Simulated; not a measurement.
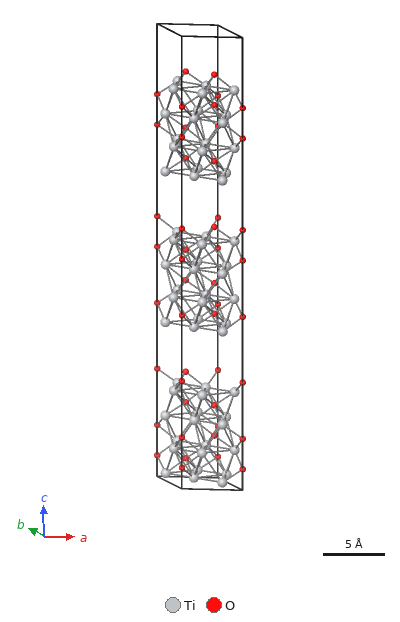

Figure 1. The input geometry (ball-and-stick view of the cell 3 times as large as that of the calculation, set on its symmetry axes, seen slightly off an axis). An atom can appear more than once, as a periodic image. Near neighbours in the periodic cell (some may lie outside the picture): Ti has 4 O at 2.06 to 2.11 Å and 12 Ti at 2.89 to 2.98 Å; Ti has 4 O at 2.06 to 2.11 Å and 9 Ti at 2.89 to 2.98 Å; Ti has 2 O at 2.06 to 2.11 Å and 9 Ti at 2.89 to 2.98 Å; O has 6 Ti at 2.06 to 2.11 Å; O has 3 Ti at 2.06 to 2.11 Å.

**Single-point calculation of Ti$_{3}$O$_{2}$**

The run: single-point calculation of Ti$_{3}$O$_{2}$ (R3, 20 atoms in the cell). Method and program: DFT PBEsol, scalar-relativistic, plane waves, PAW, no spin polarisation.

The structure derives from a Materials Project entry. It belongs to a series of runs on one base structure; here: the crystal opened by +3.00 A across the cut.

Input
```yaml
crystal:
  lattice:
    - [-5.0583340941, 0.0, 0.0]
    - [-2.5291670471, -4.3806458263, 0.0]
    - [-2.5291670471, -1.4602152754, 12.8096391102]
  atoms:
    - { symbol: Ti, position: [0.2284326715, 0.8991341694, 0.2367474919] }
    - { symbol: Ti, position: [0.7674657774, 0.4381672753, 0.6196481741] }
    - { symbol: Ti, position: [0.8991341694, 0.5698356673, 0.2367474919] }
    - { symbol: Ti, position: [0.4381672753, 0.1088687732, 0.6196481741] }
    - { symbol: Ti, position: [0.5698356673, 0.2284326715, 0.2367474919] }
    - { symbol: Ti, position: [0.1088687732, 0.7674657774, 0.6196481741] }
    - { symbol: Ti, position: [0.9589161185, 0.3003191143, 0.0452971507] }
    - { symbol: Ti, position: [0.4979492244, 0.8393522202, 0.428197833] }
    - { symbol: Ti, position: [0.6296176164, 0.9589161185, 0.0452971507] }
    - { symbol: Ti, position: [0.1686507223, 0.4979492244, 0.428197833] }
    - { symbol: Ti, position: [0.3003191143, 0.6296176164, 0.0452971507] }
    - { symbol: Ti, position: [0.8393522202, 0.1686507223, 0.428197833] }
    - { symbol: O, position: [0.1350335307, 0.1350335307, 0.5290494079] }
    - { symbol: O, position: [0.5960004248, 0.5960004248, 0.1461487257] }
    - { symbol: O, position: [0.202267914, 0.202267914, 0.3273462581] }
    - { symbol: O, position: [0.7413010199, 0.7413010199, 0.7102469403] }
    - { symbol: O, position: [0.4045500836, 0.4045500836, 0.7204997491] }
    - { symbol: O, position: [0.8655169777, 0.8655169777, 0.3375990668] }
    - { symbol: O, position: [0.4717844669, 0.4717844669, 0.5187965992] }
    - { symbol: O, position: [0.932751361, 0.932751361, 0.1358959169] }
basis:
  ecutwfc: 420
kpoints:
  mp_grid: { grid: [9, 9, 4] }
hamiltonian:
  xc: pbesol
scf:
  occupations: { method: gaussian, width: 0.15 }
output:
  forces: true
  stress: true
  eigenvalues: true
```

Run on 2 threads of Arm Neoverse V2, 24 GiB of memory available, shared host.

Launch command:
```bash
dft run input.yaml --threads 2 --pin off --max-ram 5120MiB --backend cpu --events-out ev --progress --plain --runs-dir out
```

The program's output
```
Warning: crystal.symmetry: narrowed to the stabiliser of the k-point mesh — unitary ops 3 → 1; excluded 2 operations that carry a point of the 9×9×4 mesh (shift [0, 0, 0]) off the mesh (the run samples exactly the mesh kpoints.mp_grid names, as under crystal.symmetry.detect: false, and its converged state has the mesh's symmetry, not the crystal's; ε∞, the Born charges and the force constants of a linear response (`dielectric:` by the response, `phonons.method: dfpt`) are averaged over those of the crystal's operations that the state keeps within a tolerance, where `mesh_tensors`, `unaveraged_element` or `gamma_mean_max_change_ev_ang2` stands beside them; a row that `dielectric.field_direction` solves alone is averaged likewise, with nothing beside; a Γ-centred mesh of equal divisions is mapped onto itself by every operation and keeps the whole group, as does a half-shifted one under kpoints.further_shifts: images)
Engine: dft, aarch64-unknown-linux-gnu
Pseudopotentials: kind: paw
Pseudopotential: Ti, paw, valence charge 12, recommended cutoff 420 eV (normal), Ti.paw
Pseudopotential: O, paw, valence charge 6, recommended cutoff 420 eV (normal), O.paw
Functional definition: PBEsol
  exchange = pbesol_x
  correlation = pbesol_c
Crystal: 20 atoms, lattice volume = 283.846 Å³
Basis set: ecut = 420 eV, 5587 PW (Γ), exchange–correlation on 72×72×180 points (8 copies of the dense FFT grid, shifted against one another)
Bands: 116, of which v1, the nominal top of the filled ones, is band 96 counted from 1 (95 counted from 0)
Symmetry: 1 space group operations
k-points: 163 of 324 (time reversal used)
Non-local potential: Ti, projectors of the file, l = 0: 3, l = 1: 2, l = 2: 3, l = 3: 1
Non-local potential: O, projectors of the file, l = 0: 2, l = 1: 2, l = 2: 1
PAW form: soft (Blöchl's): semilocal exchange-correlation on the pseudo side does not see the compensation charge
PAW frozen core: Ti, regenerated for the run's functional, and the local potential with it (the file was generated under x = pbe(κ = 0.804, μ = 0.2195149727645171), c = pbe(β = 0.06672455060314922))
PAW frozen core: O, regenerated for the run's functional, and the local potential with it (the file was generated under x = pbe(κ = 0.804, μ = 0.2195149727645171), c = pbe(β = 0.06672455060314922))
PAW one-centre angular grid: Ti, 590 points (default); XC on 64 Gauss nodes
PAW one-centre angular grid: O, 110 points (default); XC on 64 Gauss nodes
Initial density: superposition of atomic densities (neutral atoms: chi_scale 0, normalization atom), corrected by the library's trained network
Initial wavefunctions: pseudopotential atomic-orbital guess
Functional: x = pbesol(κ = 0.804, μ = 0.12345679012345678), c = pbesol(β = 0.046)
SCF iter   1: F=—  HF=-34190.239540 eV  |F-HF|=—  |Δ(HF+E_count)|=         —  Δρ=2.31e-2  dr2=1.36e1  ethr=1.77e-3  ⟨swp⟩=7.0  Hψ=78110  notcnv=0
preconditioner: auto → LDOS  [metal: Δε(μ)=0.009 eV  Ē_g=8.277 eV  σ=0.150 eV  W_gap=0.03  n_scr=76 (ndim 8)  ℏωp=21.6 eV  f_vac=0.149  D(μ)=13.93/eV (n_scr^D=132)  β→1.0]
SCF iter   2: F=—  HF=-34190.029868 eV  |F-HF|=—  |Δ(HF+E_count)|=   2.10e-1  Δρ=1.21e-2  dr2=1.95e0  ethr=1.77e-3  ⟨swp⟩=2.7  Hψ=27086  notcnv=0  defer=1363
SCF iter   3: F=—  HF=-34189.952150 eV  |F-HF|=—  |Δ(HF+E_count)|=   7.77e-2  Δρ=3.08e-3  dr2=9.09e-2  ethr=1.01e-3  ⟨swp⟩=2.0  Hψ=20396  notcnv=0  defer=1363
SCF iter   4: F=—  HF=-34189.949428 eV  |F-HF|=—  |Δ(HF+E_count)|=   2.72e-3  Δρ=7.41e-4  dr2=3.41e-3  ethr=4.73e-5  ⟨swp⟩=1.9  Hψ=20039  notcnv=0  defer=1363
SCF iter   5: F=—  HF=-34189.949173 eV  |F-HF|=—  |Δ(HF+E_count)|=   2.55e-4  Δρ=1.56e-4  dr2=9.90e-5  ethr=1.78e-6  ⟨swp⟩=2.0  Hψ=24757  notcnv=0  defer=1363
SCF iter   6: F=—  HF=-34189.949098 eV  |F-HF|=—  |Δ(HF+E_count)|=   7.50e-5  Δρ=8.11e-5  dr2=4.36e-5  ethr=5.16e-8  ⟨swp⟩=2.0  Hψ=26892  notcnv=0  defer=1363
SCF iter   7: F=—  HF=-34189.949106 eV  |F-HF|=—  |Δ(HF+E_count)|=   7.96e-6  Δρ=2.39e-5  dr2=4.12e-6  ethr=2.27e-8  ⟨swp⟩=2.0  Hψ=20620  notcnv=0  defer=1363
SCF iter   8: F=—  HF=-34189.949109 eV  |F-HF|=—  |Δ(HF+E_count)|=   2.89e-6  Δρ=1.34e-5  dr2=1.09e-6  ethr=2.15e-9  ⟨swp⟩=2.3  Hψ=23307  notcnv=0  defer=1363
SCF iter   9: F=—  HF=-34189.949109 eV  |F-HF|=—  |Δ(HF+E_count)|=   7.53e-8  Δρ=4.61e-6  dr2=1.07e-7  ethr=5.67e-10  ⟨swp⟩=2.0  Hψ=22592  notcnv=0  defer=1363
SCF iter  10: F=-34189.949109 eV  HF=-34189.949109 eV  |F-HF|=7.11e-9  |Δ(HF+E_count)|=   1.05e-9  Δρ=1.68e-6  dr2=1.23e-8  ethr=5.21e-11  ⟨swp⟩=19.1  Hψ=80720  notcnv=0
SCF 1 converged in 10 iterations: F = -34189.949109 eV  dr2 = 1.23e-8
  greatest PAW one-centre occupation: 0.999 electrons in one spin orbital (limit 2), on the Ti atom at site 3 (counted from 0), in its partial waves of l = 0
```

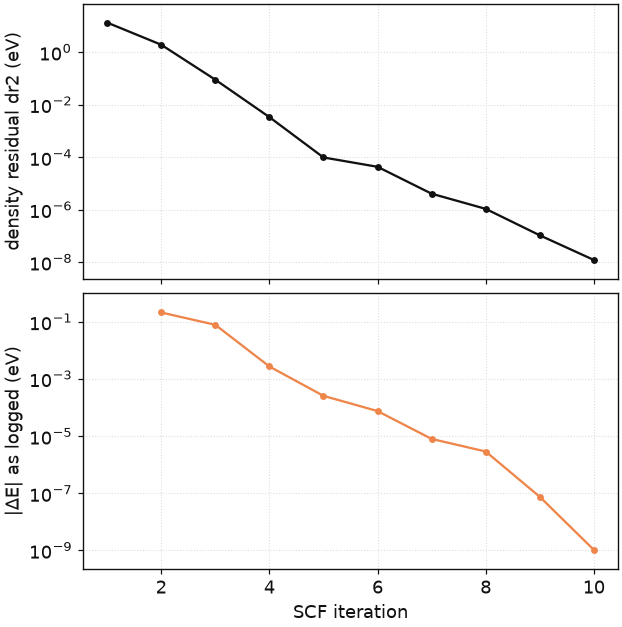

Figure 2. Convergence of the self-consistent field: density residual dr2 and size of the energy change against the SCF iteration. The residual falls at every step.

```
SCF converged after 10 iterations
Free energy (F): -34189.949109 eV
Harris-Foulkes:  -34189.949109 eV  (|F-HF|=7.11e-9)
Internal energy: -34189.766890 eV  (E = F + TS)
E sigma→0 (E₀):  -34189.857999 eV
Entropy (-TS):   -0.182218 eV (-9.111 meV/atom)
Fermi energy:    11.325545 eV
--- Per-component energies (eV) ---
  E_band       = -2269.242175
  E_kinetic    = 4687.507567
  E_local      = -29291.598093  (includes V_loc(G=0)·N_el)
  E_nonlocal   = 497.314787
  E_hartree    = 13192.612434
  E_xc         = -1750.347605
  E_vxc        = -2216.195529  (∫ρ·V_xc dr)
  E_paw        = -13489.384925  (= ΣΔE_a)
  E_vpaw       = -2331.522065  (= ΣTr[D̂ρ^β])
  E_aug_tail   = 0.020646  (compensation charges beyond the density's cutoff)
  E_ewald      = -8037.846616
  E_core_change = 1.954915  (= ΣΔE_core)
  E_smearing   = -0.182218  (= −TS)
  E_closure    = -0.000000  (closes the sum)
  Σ components = -34189.949109   (vs F -34189.949109, Δ=0.00e0)
--- Forces (eV/Å), atoms counted from 1 ---
  atom   1  Ti     0.06169528     0.05211993    -0.33734280
  atom   2  Ti     0.63724906    -1.49171026     2.23613746
  atom   3  Ti     0.01429198    -0.07948786    -0.33733016
  atom   4  Ti    -1.61048533     0.19398536     2.23614608
  atom   5  Ti    -0.07598605     0.02736673    -0.33733644
  atom   6  Ti     0.97324006     1.29772680     2.23614434
  atom   7  Ti     0.24425762     0.00299047     0.30949347
  atom   8  Ti     0.02709342    -0.02180055     0.21153745
  atom   9  Ti    -0.12470648     0.21003636     0.30949153
  atom  10  Ti     0.00533741     0.03436885     0.21153386
  atom  11  Ti    -0.11955216    -0.21302653     0.30949706
  atom  12  Ti    -0.03243261    -0.01256733     0.21154209
  atom  13  O     -0.00000261     0.00000145    -0.65238346
  atom  14  O      0.00000207     0.00000160    -0.27766079
  atom  15  O     -0.00000185     0.00000422    -0.04979457
  atom  16  O     -0.00000193    -0.00000058    -2.92099420
  atom  17  O     -0.00000045    -0.00000120    -3.22229709
  atom  18  O     -0.00000002    -0.00000384    -0.00796871
  atom  19  O      0.00000178    -0.00000107    -0.19173870
  atom  20  O      0.00000089    -0.00000108     0.06324700
  max |Σ_I F_I| component: 7.66e-5 eV/Å
--- Stress (GPa, compression-positive) ---
       -3.627289      -0.000009      -0.000013
       -0.000009      -3.627284      -0.000013
       -0.000013      -0.000013      -6.271880
  P = ⅓ Tr σ = -4.5088 GPa (-45.088 kbar)
--- Band table (eV; the first three rows and the last of 163) ---
  k-point 0: bands = ["-45.7732", "-45.7087", "-45.6625", "-45.6625", "-45.6560", "-45.6017", "-45.6017", "-45.5818", "-45.5619", "-45.5619", "-45.4986", "-45.4986", "-22.7076", "-22.5241", "-22.4814", "-22.3900", "-22.3900", "-22.3831", "-22.3251", "-22.2773", "-22.2773", "-22.2223", "-22.2066", "-22.2066", "-22.1465", "-22.1151", "-22.1151", "-22.0954", "-22.0810", "-22.0695", "-22.0695", "-22.0371", "-22.0371", "-21.9823", "-21.9823", "-21.9788", "-21.8952", "-21.8952", "-21.8778", "-21.8095", "-21.8095", "-21.7958", "-21.7262", "-21.7262", "-21.6879", "-21.6879", "-21.5825", "-21.5825", "-10.3004", "-9.8116", "-9.5636", "-9.5192", "-9.4445", "-9.3467", "-6.6357", "-6.1816", "2.5868", "2.9233", "2.9233", "3.2732", "3.4273", "3.4273", "3.8245", "3.9638", "3.9638", "4.0259", "4.0466", "4.0466", "4.3913", "4.3913", "4.5960", "4.5960", "4.6039", "4.6919", "6.9222", "6.9222", "7.0320", "7.9464", "7.9485", "7.9485", "8.0239", "9.0141", "9.7556", "10.2265", "10.2265", "10.3246", "10.3246", "10.4397", "10.6504", "10.6504", "10.7854", "10.8647", "11.0192", "11.1465", "11.1465", "11.3847", "11.4715", "11.4873", "11.4873", "11.5580", "11.7603", "11.7603", "12.1351", "12.1351", "12.2686", "12.2686", "12.5253", "12.5253", "12.5550", "12.9062", "12.9062", "13.0570", "13.0570", "13.1432", "13.1432", "13.4136"]
  k-point 1: bands = ["-45.7732", "-45.7087", "-45.6625", "-45.6625", "-45.6560", "-45.6017", "-45.6017", "-45.5818", "-45.5619", "-45.5619", "-45.4986", "-45.4986", "-22.7076", "-22.5241", "-22.4814", "-22.3900", "-22.3900", "-22.3831", "-22.3251", "-22.2773", "-22.2773", "-22.2223", "-22.2066", "-22.2066", "-22.1465", "-22.1151", "-22.1151", "-22.0954", "-22.0811", "-22.0695", "-22.0695", "-22.0371", "-22.0371", "-21.9823", "-21.9823", "-21.9788", "-21.8952", "-21.8952", "-21.8778", "-21.8095", "-21.8095", "-21.7958", "-21.7262", "-21.7262", "-21.6879", "-21.6879", "-21.5825", "-21.5825", "-10.3004", "-9.8117", "-9.5636", "-9.5192", "-9.4445", "-9.3467", "-6.6357", "-6.1816", "2.5872", "2.9234", "2.9234", "3.2719", "3.4271", "3.4271", "3.8234", "3.9639", "3.9640", "4.0273", "4.0467", "4.0467", "4.3912", "4.3912", "4.5960", "4.5960", "4.6039", "4.6933", "6.9222", "6.9222", "7.0165", "7.9265", "7.9485", "7.9486", "8.0952", "8.9475", "9.7905", "10.2265", "10.2269", "10.3245", "10.3249", "10.4183", "10.6505", "10.6508", "10.7955", "10.8690", "11.0205", "11.1424", "11.1432", "11.3970", "11.4654", "11.4903", "11.4971", "11.5539", "11.7564", "11.7591", "12.1302", "12.1374", "12.2666", "12.2714", "12.5253", "12.5263", "12.5560", "12.8975", "12.9120", "13.0577", "13.0587", "13.1428", "13.1459", "13.4165"]
  k-point 2: bands = ["-45.7732", "-45.7087", "-45.6625", "-45.6625", "-45.6560", "-45.6017", "-45.6017", "-45.5818", "-45.5619", "-45.5619", "-45.4986", "-45.4986", "-22.7076", "-22.5241", "-22.4814", "-22.3900", "-22.3900", "-22.3831", "-22.3251", "-22.2773", "-22.2773", "-22.2223", "-22.2066", "-22.2066", "-22.1465", "-22.1150", "-22.1150", "-22.0954", "-22.0811", "-22.0695", "-22.0695", "-22.0371", "-22.0371", "-21.9823", "-21.9823", "-21.9788", "-21.8952", "-21.8952", "-21.8778", "-21.8095", "-21.8095", "-21.7958", "-21.7262", "-21.7262", "-21.6879", "-21.6879", "-21.5825", "-21.5825", "-10.3004", "-9.8117", "-9.5636", "-9.5192", "-9.4445", "-9.3466", "-6.6357", "-6.1816", "2.5876", "2.9234", "2.9234", "3.2705", "3.4270", "3.4270", "3.8224", "3.9641", "3.9641", "4.0287", "4.0467", "4.0467", "4.3911", "4.3911", "4.5959", "4.5959", "4.6039", "4.6949", "6.9222", "6.9222", "7.0017", "7.9176", "7.9485", "7.9485", "8.1613", "8.8775", "9.8230", "10.2269", "10.2269", "10.3248", "10.3248", "10.3972", "10.6508", "10.6508", "10.8036", "10.8738", "11.0220", "11.1391", "11.1391", "11.4117", "11.4577", "11.5000", "11.5000", "11.5489", "11.7552", "11.7552", "12.1328", "12.1328", "12.2691", "12.2691", "12.5264", "12.5264", "12.5570", "12.9034", "12.9034", "13.0595", "13.0595", "13.1454", "13.1454", "13.4215"]
  k-point 162: bands = ["-45.7142", "-45.7071", "-45.6775", "-45.6515", "-45.6457", "-45.6165", "-45.6055", "-45.6000", "-45.5748", "-45.5376", "-45.5312", "-45.5098", "-22.6269", "-22.5620", "-22.5027", "-22.4598", "-22.4385", "-22.4049", "-22.3130", "-22.2794", "-22.2194", "-22.1993", "-22.1733", "-22.1564", "-22.1477", "-22.1052", "-22.0939", "-22.0854", "-22.0620", "-22.0529", "-22.0343", "-22.0206", "-21.9993", "-21.9843", "-21.9529", "-21.9434", "-21.9282", "-21.8688", "-21.8593", "-21.8329", "-21.8269", "-21.7910", "-21.7805", "-21.7554", "-21.7346", "-21.7110", "-21.6552", "-21.6316", "-9.8673", "-9.7903", "-9.6336", "-9.6032", "-9.5300", "-9.4846", "-6.5719", "-6.2698", "2.7371", "3.0166", "3.0582", "3.2503", "3.3517", "3.4452", "3.6236", "3.7052", "3.8355", "3.8901", "4.0815", "4.2157", "4.3026", "4.4875", "4.5996", "4.6651", "4.7865", "4.8480", "6.6828", "6.9249", "7.2315", "7.7311", "7.8775", "8.1203", "9.0518", "9.1419", "9.2650", "9.4924", "9.5997", "9.6838", "9.9397", "10.0951", "10.2826", "10.4277", "10.5695", "10.6572", "10.7870", "10.9118", "11.0857", "11.3077", "11.3881", "11.5374", "11.5777", "11.9869", "12.0397", "12.2073", "12.2714", "12.4196", "12.4811", "12.6213", "12.7525", "12.9143", "13.0493", "13.1586", "13.2471", "13.2614", "13.3053", "13.3682", "13.4255", "13.4767"]
```

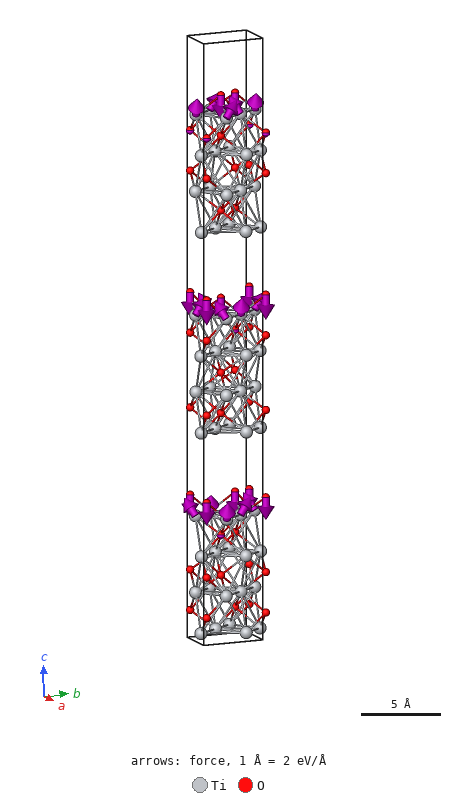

Figure 3. Forces on the atoms as pink arrows (ball-and-stick view of the cell 3 times as large as that of the calculation, set on its symmetry axes, seen slightly off an axis); the smallest are left out. The largest act on O17 (3.22 eV/Å); O16 (2.92 eV/Å); Ti2, Ti4, Ti6 (2.76 eV/Å). Atoms are counted from 1 in the order of the input and aren't labelled in the picture. The geometry is not a stationary point of this energy.

Summary

```csv
quantity,value
outcome,converged
space group (tolerance 0.01 Å),R3 (146)
electrons treated,192
free energy,−34189.9491 eV
Fermi energy,11.326 eV
gap on the k-point mesh,none (metallic)
pressure,−4.51 GPa
largest force (length of the vector),3.222 eV/Å
wall time,4.7 min (CPU time 9.4 min)
peak memory,3.3 GiB
```

Remarks

The program warns: the k-point mesh lowers the symmetry that the run can use.
